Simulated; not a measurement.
# Ba2PF (model structure): what the settings do to the optical spectrum, part 2 of 2

Aim: to see which settings the spectrum of Ba2PF (model structure) depends on, and what each costs. The cell was made here by substitution or stacking, whether or not such a phase is known. It was built so: All Cl replaced by F and N replaced by P in the R-3m structure of Ba2NCl. The cell given below was relaxed beforehand with the program.

DFT, PBE, plane-wave PAW, default files, scalar-relativistic, independent-particle optical response without local fields.

So far, electronic dielectric constant ε∞, mean over x, y and z (by symmetry where fewer were run): step 2 (spectrum) 7.06.

### Step 6. One more variant

In this try the input is made faulty on purpose, to show what that does.

This step: DFT, PBE, plane-wave PAW, default files, scalar-relativistic, independent-particle optical response without local fields.

File input.yaml:

```yaml
crystal:
  lattice:
    - [2.2556008733, 1.3022717714, 6.7995755351]
    - [-2.2556008733, 1.3022717714, 6.7995755351]
    - [0.0, -2.6045435428, 6.7995755351]
  atoms:
    - { symbol: Ba, position: [0.7481342318, 0.7481342318, 0.7481342318] }
    - { symbol: Ba, position: [0.2518657682, 0.2518657682, 0.2518657682] }
    - { symbol: P, position: [0.5, 0.5, 0.5] }
    - { symbol: F, position: [0.0, 0.0, 0.0] }
kpoints:
  mp_grid: { grid: [6, 6, 6] }
scf:
  occupations: { method: fixed }
  max_iter: 60
hamiltonian:
  xc: pbe
  pseudopotentials: { kind: paw }
output:
  optics:
    e_range: [0, 25]
    de: 0.05
    sigma: 0.1
    nscf_kmesh: { grid: [1, 1, 1] }
    bands: auto
    kdotp_interpolation: "off"
```

On the command line:

```
$ dft run input.yaml --threads 2 --pin off --max-ram 5120MiB --backend cpu --events-out ev --progress --plain --runs-dir out
```

Numbers of over 12 decimals in the logs are rounded to 6 here.

The program printed:

```text
basis.fft_grid_basis auto: the FFT boxes are laid along the combinations [[1, 0, -1], [0, 1, -1], [0, 0, 1]] of the cell's own vectors, 4.511, 4.511 and 7.281 Å long. The dense box has 32×32×50 points. Along the cell's own vectors, as sized, it would have 50×50×50, 2.44 times as many. Of the 12 symmetry operations that the crystal satisfies within crystal.symmetry.tolerance (time reversal apart; of a slab, those that [...]
[...]
Crystal: 4 atoms, lattice volume = 119.839 Å³
Basis set: ecut = 420 eV, 2345 PW (Γ), FFT grids on a1−a3, a2−a3, a3
Bands: 20, of which v1, the nominal top of the filled ones, is band 16 counted from 1 (15 counted from 0)
Symmetry: 12 space group operations
[...]
k-points: 32 of 216
[...]
SCF iter   1: F=—  HF=-13468.428861 eV  |F-HF|=—  |Δ(HF+E_count)|=         —  Δρ=1.15e-3  dr2=1.62e-3  ethr=1.77e-3  ⟨swp⟩=5.4  Hψ=3025  notcnv=0  defer=55
[...]
SCF iter  11: F=-13468.427680 eV  HF=-13468.427680 eV  |F-HF|=3.64e-12  |Δ(HF+E_count)|=  1.27e-11  Δρ=3.01e-8  dr2=1.97e-12  ethr=1.00e-12  ⟨swp⟩=7.8  Hψ=3810  notcnv=0
SCF 1 converged in 11 iterations: F = -13468.427680 eV  dr2 = 1.97e-12
[...]
NSCF: frozen V_eff on 1 k-points
[...]
WARN: output.optics: on 1 of the rows wanted, those up to 24.945 eV, the energy-loss function is not bounded in the bands left out, and is left empty along some axis. In full: what the bands over the 82 summed would add to eps1, eps2 and the energy-loss function is held between a lower and an upper bound (14 Lanczos steps). eps1, eps2 and their loss function (loss_summed_bands) are given on every row as the summed ba [...]
SCF converged after 11 iterations
Free energy (F): -13468.427680 eV
[...]
Internal energy: -13468.427680 eV  (E = F + TS)
E sigma→0 (E₀):  -13468.427680 eV
Fermi energy:    6.861037 eV
[...]
--- Band table (eV; the first three rows and the last of 32) ---
  k-point 0: bands = [... 12 lower, 2.3066, 5.8824, 6.8291, 6.8291, 8.7549, 9.6893, 9.6893, 10.3645]
  k-point 1: bands = [... 12 lower, 2.3688, 6.0231, 6.4273, 6.8280, 9.2317, 9.4585, 10.1194, 10.5600]
  k-point 2: bands = [... 12 lower, 2.4466, 6.1135, 6.4094, 6.8372, 9.0620, 9.4923, 10.2891, 11.0117]
  k-point 31: bands = [... 12 lower, 2.4000, 5.5806, 6.7708, 6.7708, 9.1757, 9.8131, 10.4324, 10.4324]
```

Elapsed: 7.4 s, on 2 threads of Arm Neoverse V2, shared host; peak memory 0.37 GiB.

The run finished. A setting was moved off its sound value on purpose, so it serves as a test and not as the result.

The fault put into the input: one k-point with the interpolation off (output.optics.kdotp_interpolation = "off" and output.optics.nscf_kmesh.grid = [1, 1, 1]).

The base run's input doesn't have this fault.

ε∞ goes from 7.06 to 17.0 and the least direct gap goes from 1.18 to 1.93 eV, in 5.8 % of the base run's time.

The runs together, line E ∥ x or y. Im ε, E ∥ x or y against photon energy; read off at these points:

```tsv
photon energy (eV)	sound run	this run
0.0	0	0
1.0	0.00561	0
2.0	3.65	130
2.4	5.14	0
2.8	4.27	43.1
3.0	3.66	8.77
3.6	5.59	10.2
4.0	4.94	0.0834
5.0	5.73	3.5e-4
6.0	5.69	0
7.0	3.44	1.11
8.0	1.77	0.0157
9.0	1.41	6.21
10.0	0.980	0.342
11.0	0.643	0.0307
12.0	1.09	0.00553
13.0	0.575	0.590
14.0	1.31	4.36
15.0	1.34	12.5
16.0	1.66	0.0253
16.6	2.75	4.86
17.0	2.38	0.311
18.0	2.18	0.0821
19.0	1.58	-
20.0	1.05	-
21.0	0.887	-
22.0	0.328	-
23.0	0.255	-
24.0	0.304	-
25.0	0.213	-
```

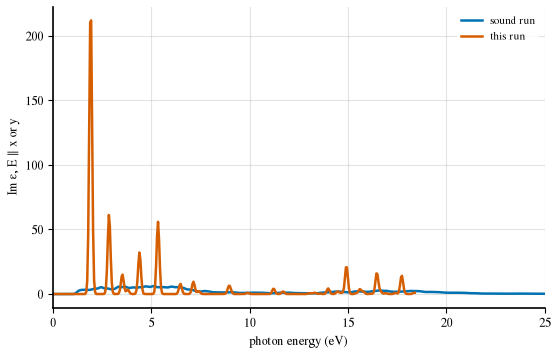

Im ε, E ∥ x or y against photon energy.

### Step 7. Line shape, Fermi-Dirac derivative

Only the lines' width or shape changes, not the transitions.

input.yaml: that of step 6 with these lines changed.

```diff
@@ -14,3 +14,2 @@
   occupations: { method: fixed }
-  max_iter: 60
 hamiltonian:
@@ -23,4 +22,4 @@
     sigma: 0.1
-    nscf_kmesh: { grid: [1, 1, 1] }
+    scheme: fermi_dirac
+    nscf_kmesh: { grid: [8, 8, 8] }
     bands: auto
-    kdotp_interpolation: "off"
```

The program printed:

```text
[...]
Crystal: 4 atoms, lattice volume = 119.839 Å³
Basis set: ecut = 420 eV, 2345 PW (Γ), FFT grids on a1−a3, a2−a3, a3
Bands: 20, of which v1, the nominal top of the filled ones, is band 16 counted from 1 (15 counted from 0)
[...]
k-points: 32 of 216
[...]
SCF 1 converged in 11 iterations: F = -13468.427680 eV  dr2 = 1.97e-12
[...]
SCF converged after 11 iterations
Free energy (F): -13468.427680 eV
[...]
Fermi energy:    6.861037 eV
[...]
(head of the table of spectra)
# eps_inf(xx yy zz) = 7.026460 7.026460 7.192242
# eps_inf_bands = all
# eps_inf_summed_bands(xx yy zz) = 7.005684 7.005684 7.171449
# eps_inf_completed(xx yy zz) = 7.026460 7.026460 7.192242
# k_sum = mesh_cells
# eps2_relative_error = 0.0016
# eps_inf_relative_error = 0.0037
# f_sum_n_eff(xx yy zz) = 26.900893 26.900893 26.930457 of n_electrons = 32.000000
# f_sum_n_eff_momentum_only(xx yy zz) = 24.823586 24.823586 24.776876
# n_bands = 81
# n_bands_set_by = photon_energy
# valid_up_to_ev = 26.493734
# evaluated_top_ev = 58.900000
# all_electron_strengths = true
# band_completion = completed
# lanczos_steps = 10
# wanted_up_to_ev = 25.500000
# change_inside_cells = 0.0004 (estimated)
```

Elapsed: 2.2 min, on 2 threads; peak memory 1.9 GiB; 4.4 min of CPU time.

This step gave:

| Quantity | Value |
| --- | --- |
| electronic dielectric constant ε∞, mean over x, y and z (by symmetry where fewer were run) | 7.082 |
| absorption onset, first axis (α over 10⁴ cm⁻¹, or the direct gap if that lies higher) | 1.183 eV |
| main peak of Im epsilon, first axis | 5.082 eV |
| photocurrent from vertical transitions in a film 500 nm thick on a perfect mirror (two passes), AM1.5G, no front reflection, all carriers collected | 40.61 mA/cm² |
| least direct gap on the mesh | 1.183 eV |
| bands summed | 81 |
| spectra valid up to | 26.49 eV |
| program's estimate of the k-sum error in Im epsilon | 0.16 % |
| electrons in the f-sum | 26.90 |

The Im ε, E ∥ x or y has structure finer than the step of the table below, so its rows give means over 1 eV, whole bins alone (the curve runs from 0 to 25 eV). Peaks (eV: height): base run 2.5: 5.34, 3.6: 5.70, 5.1: 6.09, 16.6: 2.75; line shape, Fermi-Dirac derivative 2.5: 4.77, 5.1: 5.79, 16.6: 2.58.

The runs together, line E ∥ x or y. Table of Im ε, E ∥ x or y by photon energy; means over each step:

```tsv
photon energy (eV)	base run	line shape, Fermi-Dirac derivative
1	0.838	0.869
2	3.87	3.82
3	4.52	4.55
4	5.15	5.16
5	5.63	5.61
6	5.34	5.31
7	3.35	3.38
8	1.76	1.75
9	1.21	1.21
10	0.973	0.975
11	0.808	0.820
12	0.948	0.936
13	0.616	0.639
14	1.38	1.36
15	1.66	1.67
16	2.01	2.03
17	2.24	2.22
18	2.13	2.12
19	1.78	1.78
20	1.16	1.17
21	0.843	0.836
22	0.363	0.371
23	0.281	0.283
24	0.319	0.316
```

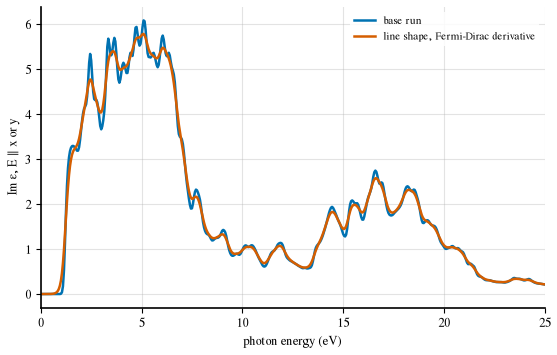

Im ε, E ∥ x or y, plotted against photon energy.

ε∞ goes from 7.06 to 7.08, the least direct gap stays at 1.18 eV, the onset stays at 1.18 eV and the main peak goes from 5.12 to 5.08 eV, at about the same cost.

### Step 8. Runs side by side

Missteps, static runs and runs along another axis are left out of this table.

Times are for 2 threads of Arm Neoverse V2, shared host. The runs compared:

```tsv
no.	run	electronic dielectric constant ε∞, mean over x, y and z (by symmetry where fewer were run)	least direct gap on the mesh (eV)	time	memory (GiB)
1	spectrum	7.061	1.183	2.1 min	1.9
2	volume, -10 %	7.359	1.060	1.9 min	1.8
3	sum at the mesh points, 8×8×8 (k not converged)	7.082	1.183	38 s	0.74
4	functional revpbe	6.745	1.266	2.1 min	1.9
5	line shape, Fermi-Dirac derivative	7.082	1.183	2.2 min	1.9
```

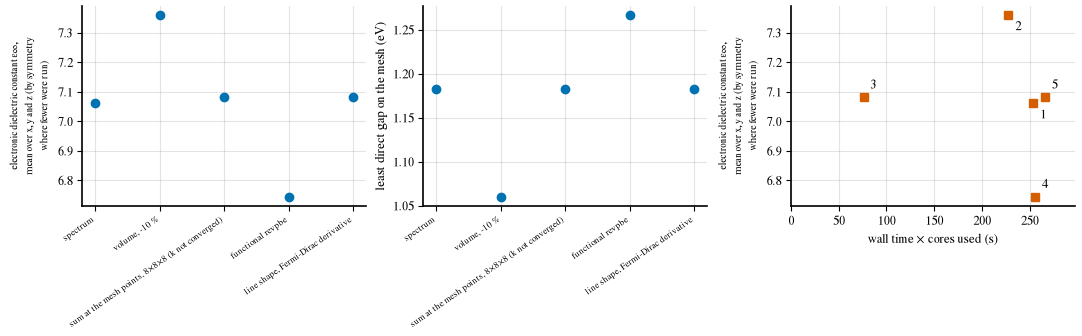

The series as plots; the last panel sets the first result against cost, with the runs numbered as in the table.

### Step 9. Summary of results

```yaml
electronic_dielectric_constant_eps_infinity_mean_over_x_y_and_z_by_symmetry_where_fewer_were_run_independent_particles: 7.06
absorption_onset_first_axis_alpha_over_1e4_cm_minus1_or_the_direct_gap_if_that_lies_higher: 1.18 eV
main_peak_of_im_epsilon_first_axis: 5.12 eV
photocurrent_from_vertical_transitions_in_a_film_500_nm_thick_on_a_perfect_mirror_two_passes_am1p5g_no_front_reflection_all_carriers_collected: 40.5 mA/cm²
```

**Reading.** ε∞, missteps apart, moves most in “functional revpbe” (-4 %) and “volume, -10 %” (+4 %). It changes by under 1 % in “line shape, Fermi-Dirac derivative” and “sum at the mesh points, 8×8×8”. Absorption passes 10⁴ cm⁻¹ from the direct gap on, 1.18 eV, in the infrared, so it absorbs across the visible. Across the runs of step 8 the electronic dielectric constant ε∞, mean over x, y and z (by symmetry where fewer were run) runs from 6.75 (functional revpbe) to 7.36 (volume, -10 %), while the wall time spans a factor of 3.5. Excitons and phonon-assisted transitions are missing, and so are local fields; PBE gaps are as a rule too small, which pulls the onset down and ε∞ up. In the base run ε includes the program's bounded estimate of what the bands above those summed add. Spin-orbit coupling is left out although heavy atoms are present.

[Logs are printed without paths, hosts, clocks, repeated set-up lines and the standing remarks that a program may print on its own settings, such as how far it seeks lower states.]

[Hosts, paths, dates, database ids (printed as entryN), source tags and the programs' standing remarks are cut or masked in the printed files.]
